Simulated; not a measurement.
# Single-point calculation of LiPt3

The run: single-point calculation of LiPt3 (Pm-3m, 4 atoms in the cell). Method and program: DFT PBEsol, scalar-relativistic, plane waves, PAW, no spin polarisation.

The structure derives from a Materials Project entry.

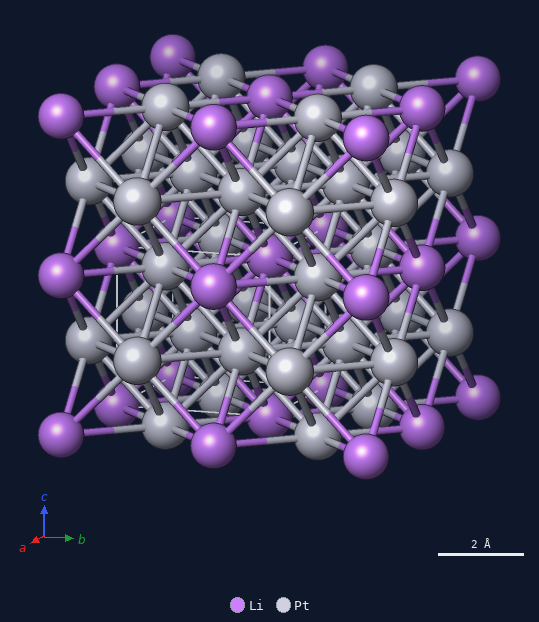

Figure 1. The structure as given in the input (ball-and-stick view of the cell of the calculation, repeated 2 × 2 × 2, seen slightly off an axis).

## Key numbers

| quantity | value |
| --- | --- |
| outcome | converged |
| space group (tolerance 0.01 Å) | Pm-3m (221) |
| electrons treated | 57 |
| free energy | −37356.0118 eV |
| Fermi energy | 18.596 eV |
| gap on the k-point mesh | none (metallic) |
| pressure | −4.07 GPa |
| largest force (length of the vector) | under 0.001 eV/Å |
| hardware | 1 thread of Arm Neoverse N1, 98 GiB of memory available, shared host |
| wall time | 29 s |
| peak memory | 0.35 GiB |

## Notes

Spin–orbit coupling is left out, which matters for Pt.

## The input
```yaml
crystal:
  lattice:
    - [3.85327496, 0.0, 0.0]
    - [0.0, 3.85327496, 0.0]
    - [0.0, 0.0, 3.85327496]
  atoms:
    - { symbol: Li, position: [0.0, 0.0, 0.0] }
    - { symbol: Pt, position: [0.0, 0.5, 0.5] }
    - { symbol: Pt, position: [0.5, 0.5, 0.0] }
    - { symbol: Pt, position: [0.5, 0.0, 0.5] }
basis:
  ecutwfc: 420
  fft_grid_basis: typed
kpoints:
  mp_grid: { grid: [10, 10, 10] }
hamiltonian:
  xc: pbesol
  pseudopotentials: { kind: paw }
scf:
  occupations: { method: gaussian, width: 0.05 }
output:
  forces: true
  stress: true
  eigenvalues: true
  bader: true
  write_density: true
  volumetric_format: npy
```

Command:
```bash
dft run input.yaml --threads 1 --pin off --max-ram 2560MiB --backend cpu --events-out ev --progress --plain --runs-dir out
```

## Log
```
Engine: dft, aarch64-unknown-linux-gnu
Pseudopotentials: kind: paw
Pseudopotential: Li, paw, valence charge 3, recommended cutoff 420 eV (normal), Li.paw
Pseudopotential: Pt, paw, valence charge 18, recommended cutoff 420 eV (normal), Pt.paw
Functional definition: PBEsol
  exchange = pbesol_x
  correlation = pbesol_c
Crystal: 4 atoms, lattice volume = 57.212 Å³
Basis set: ecut = 420 eV, 1141 PW (Γ), exchange–correlation on 54×54×54 points (8 copies of the dense FFT grid, shifted against one another)
Bands: 35, of which v1, the nominal top of the filled ones, is band 29 counted from 1 (28 counted from 0)
Symmetry: 48 space group operations
Space group: Pm-3m (ITA 221), of the structure as read, at distance tolerance 3.9e-5 Å
k-points: 56 of 1000
Non-local potential: Li, projectors of the file, l = 0: 3, l = 1: 2, l = 2: 1
Non-local potential: Pt, projectors of the file, l = 0: 3, l = 1: 2, l = 2: 2, l = 3: 1
PAW form: soft (Blöchl's): semilocal exchange-correlation on the pseudo side does not see the compensation charge
PAW frozen core: Pt, regenerated for the run's functional, and the local potential with it (the file was generated under x = pbe(κ = 0.804, μ = 0.2195149727645171), c = pbe(β = 0.06672455060314922))
PAW one-centre angular grid: Li, 110 points (default); XC on 64 Gauss nodes
PAW one-centre angular grid: Pt, 590 points (default); XC on 64 Gauss nodes
Initial density: superposition of atomic densities (neutral atoms: chi_scale 0, normalization atom), corrected by the library's trained network
Initial wavefunctions: pseudopotential atomic-orbital guess
Functional: x = pbesol(κ = 0.804, μ = 0.12345679012345678), c = pbesol(β = 0.046)
SCF iter   1: F=—  HF=-37356.013327 eV  |F-HF|=—  |Δ(HF+E_count)|=         —  Δρ=5.47e-3  dr2=1.29e-2  ethr=1.77e-3  ⟨swp⟩=6.0  Hψ=7077  notcnv=0  defer=14
preconditioner: auto → Kerker (q_TF=auto, 2.727 Å⁻¹)  [metal: Δε(μ)=0.010 eV  Ē_g=8.724 eV  σ=0.050 eV  W_gap=0.11  n_scr=18 (ndim 8)  ℏωp=27.3 eV  f_vac=0.000  D(μ)=1.86/eV (n_scr^D=18)]
SCF iter   2: F=—  HF=-37356.012445 eV  |F-HF|=—  |Δ(HF+E_count)|=   8.82e-4  Δρ=2.65e-3  dr2=2.92e-3  ethr=2.27e-5  ⟨swp⟩=2.0  Hψ=3041  notcnv=0  defer=24
SCF iter   3: F=—  HF=-37356.011752 eV  |F-HF|=—  |Δ(HF+E_count)|=   6.93e-4  Δρ=3.78e-4  dr2=4.24e-5  ethr=5.12e-6  ⟨swp⟩=2.0  Hψ=2759  notcnv=0  defer=24
SCF iter   4: F=—  HF=-37356.011789 eV  |F-HF|=—  |Δ(HF+E_count)|=   3.72e-5  Δρ=7.70e-5  dr2=4.39e-6  ethr=7.44e-8  ⟨swp⟩=1.8  Hψ=2703  notcnv=0  defer=24
SCF iter   5: F=—  HF=-37356.011788 eV  |F-HF|=—  |Δ(HF+E_count)|=   9.40e-7  Δρ=2.78e-5  dr2=8.41e-7  ethr=7.70e-9  ⟨swp⟩=1.2  Hψ=1891  notcnv=0  defer=24
SCF iter   6: F=-37356.011788 eV  HF=-37356.011788 eV  |F-HF|=2.69e-8  |Δ(HF+E_count)|=   2.28e-7  Δρ=1.05e-5  dr2=6.19e-8  ethr=1.75e-10  ⟨swp⟩=6.3  Hψ=7922  notcnv=0
SCF 1 converged in 6 iterations: F = -37356.011788 eV  dr2 = 6.19e-8
  greatest PAW one-centre occupation: 1.000 electrons in one spin orbital (limit 2), on the Li atom at site 0 (counted from 0), in its partial waves of l = 0
SCF converged after 6 iterations
Free energy (F): -37356.011788 eV
Harris-Foulkes:  -37356.011788 eV  (|F-HF|=2.69e-8)
Internal energy: -37356.009304 eV  (E = F + TS)
E sigma→0 (E₀):  -37356.010546 eV
Entropy (-TS):   -0.002484 eV (-0.621 meV/atom)
Fermi energy:    18.596286 eV
--- Per-component energies (eV) ---
  E_band       = -669.541349
  E_kinetic    = 1936.842458
  E_local      = -5502.798315  (includes V_loc(G=0)·N_el)
  E_nonlocal   = 574.893898
  E_hartree    = 2064.848774
  E_xc         = -792.438704
  E_vxc        = -922.031554  (∫ρ·V_xc dr)
  E_paw        = -27968.894523  (= ΣΔE_a)
  E_vpaw       = -886.142803  (= ΣTr[D̂ρ^β])
  E_aug_tail   = 0.000542  (compensation charges beyond the density's cutoff)
  E_ewald      = -7669.324377
  E_core_change = 0.860944  (= ΣΔE_core)
  E_smearing   = -0.002484  (= −TS)
  E_closure    = -0.000000  (closes the sum)
  Σ components = -37356.011788   (vs F -37356.011788, Δ=0.00e0)
--- Forces (eV/Å), atoms counted from 1 ---
  atom   1  Li    -0.00000000     0.00000000    -0.00000000
  atom   2  Pt     0.00000000     0.00000000     0.00000000
  atom   3  Pt     0.00000000     0.00000000     0.00000000
  atom   4  Pt     0.00000000    -0.00000000     0.00000000
  max |Σ_I F_I| component: 2.68e-28 eV/Å
--- Stress (GPa, compression-positive) ---
       -4.069120      -0.000000       0.000000
       -0.000000      -4.069120       0.000000
        0.000000       0.000000      -4.069120
  P = ⅓ Tr σ = -4.0691 GPa (-40.691 kbar)
--- Band table (eV; the first three rows and the last of 56) ---
  k-point 0: bands = ["-79.7803", "-79.7373", "-79.7373", "-34.1677", "-34.1677", "-34.1677", "-33.8486", "-33.8486", "-33.8486", "-33.7644", "-33.7644", "-33.7644", "-25.5139", "9.3686", "12.0616", "12.8410", "12.8410", "12.8410", "13.2337", "13.2337", "16.7193", "16.7193", "16.7193", "18.0047", "18.0047", "19.1159", "19.5317", "19.5317", "19.5317", "20.7678", "20.7678", "20.7678", "27.2228", "27.2228", "29.2655"]
  k-point 1: bands = ["-79.7793", "-79.7382", "-79.7373", "-34.1629", "-34.1629", "-34.1593", "-33.8500", "-33.8500", "-33.8489", "-33.7740", "-33.7679", "-33.7679", "-25.5137", "9.4933", "12.1437", "12.8713", "12.9173", "12.9173", "13.2357", "13.3447", "16.6425", "16.6425", "16.6634", "17.8651", "18.0073", "18.9448", "18.9448", "18.9935", "19.5320", "20.2188", "21.4272", "21.4272", "27.2058", "27.3930", "29.3617"]
  k-point 2: bands = ["-79.7767", "-79.7409", "-79.7373", "-34.1496", "-34.1496", "-34.1352", "-33.8548", "-33.8548", "-33.8499", "-33.8012", "-33.7769", "-33.7769", "-25.5132", "9.8514", "12.3706", "12.9545", "13.1425", "13.1425", "13.2520", "13.6658", "16.4197", "16.4197", "16.5142", "17.4778", "18.0034", "18.0901", "18.0901", "18.6478", "18.9699", "19.5329", "22.5286", "22.5286", "27.1642", "27.6617", "29.3444"]
  k-point 55: bands = ["-79.7515", "-79.7515", "-79.7515", "-34.3581", "-34.0432", "-34.0432", "-34.0432", "-33.8662", "-33.8662", "-33.7163", "-33.7163", "-33.7163", "-25.5124", "12.1592", "12.1592", "12.1592", "12.9002", "14.9021", "14.9021", "14.9021", "16.5083", "16.5083", "16.5083", "17.4238", "17.4238", "18.3448", "18.5673", "18.5673", "18.5673", "19.0848", "19.0848", "19.0848", "24.0057", "24.0057", "24.0057"]
--- Bader charges: 4 sites ---
  site symbol  charge [e]  shift [e]
     0     Li      0.8505     0.0005
     1     Pt     -0.2835     0.0002
     2     Pt     -0.2835     0.0002
     3     Pt     -0.2835     0.0002
  estimated error of the sums over rays = 4.4e-5 e
```

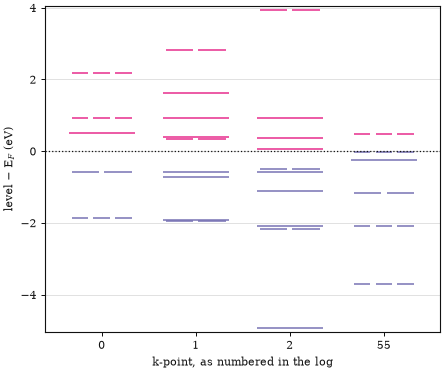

Figure 2. Kohn–Sham levels near the Fermi level (dotted) at the few k-points that the log prints; levels within 0.02 eV of each other stand side by side. The system is metallic on the full mesh.
